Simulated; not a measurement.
## Energy of Sc$_{2}$Co along an even scaling of the cell

System: Sc$_{2}$Co (I4/mcm, 6 atoms in the cell).
Method: Kohn-Sham DFT of a periodic cell, PBE, built-in PAW, spin-polarised.

The 5 runs differ only in the geometry, by an even scaling of the cell at fixed fractional positions. The structure derives from an entry of the Crystallography Open Database.

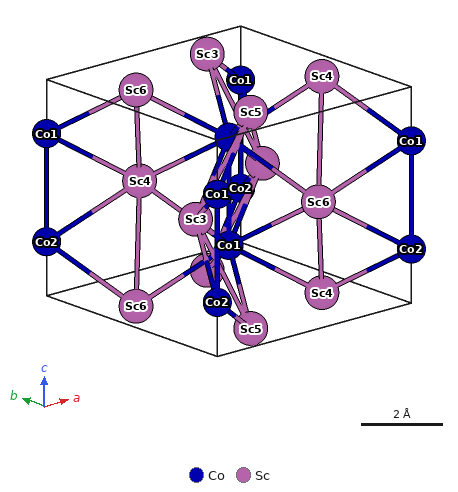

Figure 1. The structure of run 3 (ball-and-stick view of the cell 2 times as large as that of the calculation, set on its symmetry axes, seen at an oblique angle; atoms are numbered from 1 in the order of the input).

## Input of run 3
```yaml
crystal:
  lattice:
    - [-3.2096165094, 3.2096165094, 2.8276031912]
    - [3.2096165094, -3.2096165094, 2.8276031912]
    - [3.2096165094, 3.2096165094, -2.8276031912]
  atoms:
    - { symbol: Co, position: [0.75, 0.75, 0.0], spin: 2.0 }
    - { symbol: Co, position: [0.25, 0.25, 0.0], spin: 2.0 }
    - { symbol: Sc, position: [0.8256, 0.6744, 0.5] }
    - { symbol: Sc, position: [0.3256, 0.8256, 0.1512] }
    - { symbol: Sc, position: [0.1744, 0.3256, 0.5] }
    - { symbol: Sc, position: [0.6744, 0.1744, 0.8488] }
hamiltonian:
  xc: pbe
  pseudopotentials: { kind: paw }
magnetization:
  spin_polarized: true
kpoints:
  mp_grid: { grid: [6, 6, 6] }
scf:
  occupations: { method: fermi_dirac, width: 0.05 }
output:
  forces: true
  stress: true
  eigenvalues: true
```

Command:
```bash
dft run input.yaml --threads 2 --pin off --max-ram 5120MiB --backend cpu --events-out ev --progress --plain --runs-dir out
```

Lattice vectors (Å) and fractional positions of run 3:
```
  -3.209617    3.209617    2.827603
   3.209617   -3.209617    2.827603
   3.209617    3.209617   -2.827603
Co  0.750000  0.750000  0.000000
Co  0.250000  0.250000  0.000000
Sc  0.825600  0.674400  0.500000
Sc  0.325600  0.825600  0.151200
Sc  0.174400  0.325600  0.500000
Sc  0.674400  0.174400  0.848800
```

Run 2 differs from it as follows:
```diff
-    - [-3.2096165094, 3.2096165094, 2.8276031912]
-    - [3.2096165094, -3.2096165094, 2.8276031912]
-    - [3.2096165094, 3.2096165094, -2.8276031912]
+    - [-3.1885, 3.1885, 2.809]
+    - [3.1885, -3.1885, 2.809]
+    - [3.1885, 3.1885, -2.809]
```

## Results, with one run withheld

```csv
run,volume per atom (Å³),"free energy per atom, from the lowest run given (meV)",pressure (GPa)
1,18.658,0.00,−0.42
2,19.039,?,?
3,19.419,9.99,−3.68
4,19.800,20.44,−5.09
5,20.181,34.08,−6.37
```

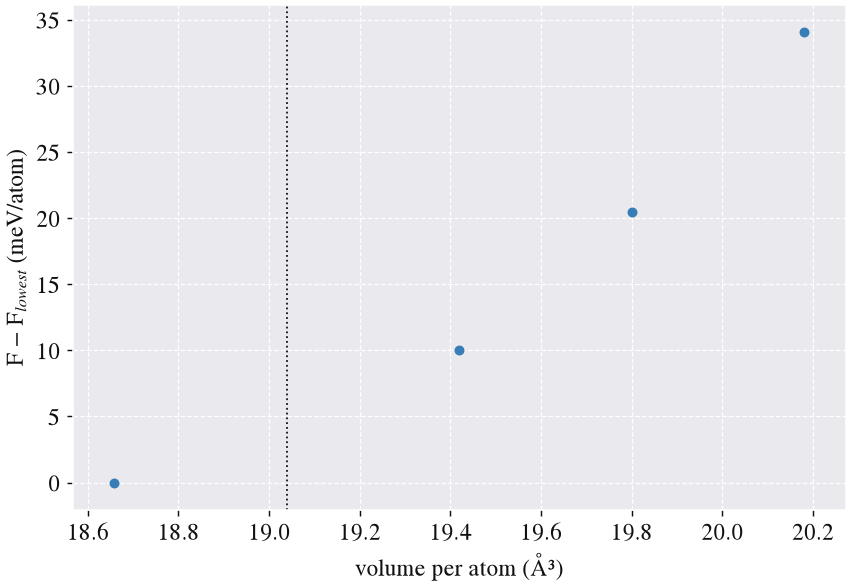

Figure 2. Free energy per atom of the runs given; the dotted line marks run 2.

Fit the runs given and predict run 2.

A quadratic polynomial in V^(−2/3) (the Birch–Murnaghan form), fitted to the 4 runs given, misses them by under 0.01 meV per atom. With x = V^(−2/3) − 0.13803 Å⁻², it reads F = 11.934 − 5284 x + 5.7962e+05 x² (meV per atom). At run 2 it gives 3.06 meV per atom, and the run itself gives 3.06. The slope of the fit gives a pressure −dF/dV of −2.13 GPa there, and the run prints −2.13 GPa. The fit has no minimum inside this range.

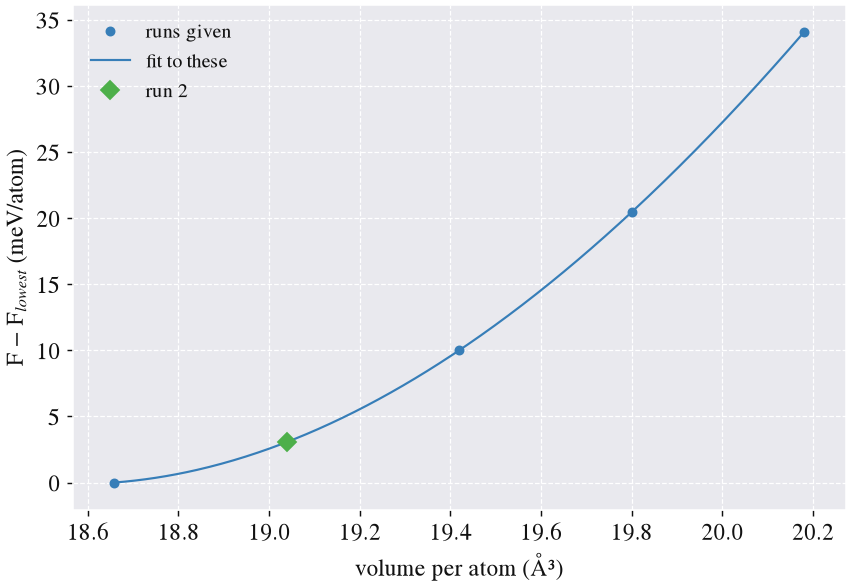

Figure 3. The fit and the withheld run.

## Output, shortened to warnings, some set-up lines, iterations and results (run 2)
```
WARN: the starting moments were not kept: the SCF closed with an absolute magnetisation of 3.9e-5 μB, where they sum to 4 μB in size (2 sites). That is at most 0.1 of that sum. Measured as dr2_m measures the in/out step, that magnetisation stands 9.9e-11 eV from none, at or under the dr2_threshold of 1.0e-7 eV: it is no larger than a step whose dr2_m would equal this threshold. The system may …
Basis set: ecut = 420 eV, 2225 PW (Γ), exchange–correlation on 72×72×72 points (8 copies of the dense FFT grid, shifted against one another)
Symmetry: 16 space group operations
k-points: 30 of 216
Initial density: superposition of atomic densities (chi_scale 0.1, normalization cell)
[...]
SCF iter   1: F=—  HF=-18795.822180 eV  |F-HF|=—  |Δ(HF+E_count)|=         —  Δρ=9.13e-2 (↑8.91e-2 ↓9.13e-2)  dr2=4.91e0  dr2_m=8.07e0  M=0.790 μB ∫|m|=1.272 μB  β_m=0.30  …
SCF iter   2: F=—  HF=-18796.112727 eV  |F-HF|=—  |Δ(HF+E_count)|=   2.91e-1  Δρ=8.00e-2 (↑6.37e-2 ↓8.00e-2)  dr2=4.25e0  dr2_m=5.13e0  M=0.520 μB ∫|m|=0.989 μB  β_m=0.58  …
SCF iter   3: F=—  HF=-18797.132767 eV  |F-HF|=—  |Δ(HF+E_count)|=    1.02e0  Δρ=4.77e-2 (↑4.77e-2 ↓3.85e-2)  dr2=4.16e0  dr2_m=2.45e-2  M=-0.042 μB ∫|m|=0.370 μB  β_m=0.48  …
SCF iter   4: F=—  HF=-18796.972975 eV  |F-HF|=—  |Δ(HF+E_count)|=   1.60e-1  Δρ=6.98e-3 (↑6.98e-3 ↓5.91e-3)  dr2=1.55e-1  dr2_m=1.09e-2  M=-0.095 μB ∫|m|=0.227 μB  β_m=0.61  …
SCF iter   5: F=—  HF=-18797.041992 eV  |F-HF|=—  |Δ(HF+E_count)|=   6.90e-2  Δρ=7.58e-3 (↑7.58e-3 ↓2.19e-3)  dr2=5.44e-2  dr2_m=9.23e-3  M=-0.036 μB ∫|m|=0.224 μB  β_m=0.80  …
[... 6 lines ...]
SCF iter  12: F=—  HF=-18797.068409 eV  |F-HF|=—  |Δ(HF+E_count)|=   4.18e-7  Δρ=8.61e-6 (↑8.61e-6 ↓3.19e-6)  dr2=1.10e-7  dr2_m=1.53e-8  M=-0.001 μB ∫|m|=0.002 μB  β_m=0.99  …
SCF iter  13: F=—  HF=-18797.068409 eV  |F-HF|=—  |Δ(HF+E_count)|=   5.13e-8  Δρ=7.94e-7 (↑7.81e-7 ↓7.94e-7)  dr2=7.52e-10  dr2_m=4.57e-10  M=-0.000 μB ∫|m|=0.000 μB  …
SCF iter  14: F=—  HF=-18797.068409 eV  |F-HF|=—  |Δ(HF+E_count)|=   2.45e-9  Δρ=8.14e-7 (↑8.14e-7 ↓7.74e-7)  dr2=2.27e-9  dr2_m=8.41e-11  M=-0.000 μB ∫|m|=0.000 μB  β_m=1.00 …
SCF iter  15: F=-18797.068409 eV  HF=-18797.068409 eV  |F-HF|=9.46e-10  |Δ(HF+E_count)|=  4.15e-10  Δρ=5.35e-7 (↑5.21e-7 ↓5.35e-7)  dr2=1.08e-9  dr2_m=2.27e-11  M=-0.000 μB …
SCF 1 converged in 15 iterations: F = -18797.068409 eV  dr2 = 1.08e-9
WARN: the starting moments were not kept: the SCF closed with an absolute magnetisation of 3.9e-5 μB, where they sum to 4 μB in size (2 sites). That is at most 0.1 of that sum. Measured as dr2_m measures the in/out step, that magnetisation stands 9.9e-11 eV from none, at or under the dr2_threshold …
SCF converged after 15 iterations
Magnetization: -0.0000 μB (39.0000 up, 39.0000 down)
Absolute magnetization: 0.0000 μB (∫|ρ↑−ρ↓|, with the PAW one-centre terms)
Spin contamination: 0.0000 ħ² per cell (⟨S²⟩ above its minimum at these occupations)
Per-site moments (μB) at R_I (Å): [(1.2576712198062309e-6, 1.1312378753073482), (1.25767122006115e-6, 1.131237875307348), (-4.502625058673596e-6, 1.131237875307348), (-4.5026250589952925e-6, 1.1312378753073482), (-4.5026250586445285e-6, 1.1312378753073482), (-4.502625058939625e-6, …
Free energy (F): -18797.068409 eV
Harris-Foulkes:  -18797.068409 eV  (|F-HF|=9.46e-10)
Internal energy: -18797.008750 eV  (E = F + TS)
E sigma→0 (E₀):  -18797.038579 eV
Entropy (-TS):   -0.059659 eV (-9.943 meV/atom)
Fermi energy:    11.632794 eV
--- Per-component energies (eV) ---
  E_band       = -1282.083115
  E_kinetic    = 1958.040637
  E_local      = -11143.256031  (includes V_loc(G=0)·N_el)
  E_nonlocal   = 1239.479516
[...]
```

Warnings of the run: some starting moments were not kept.

Run times: 5 timed runs behind this (PBE single point; inputs of 6 atoms) took 33 to 42 s of wall time each (median 34 s), on 2 threads of Arm Neoverse N1. The hosts were shared, and the program was a development build.
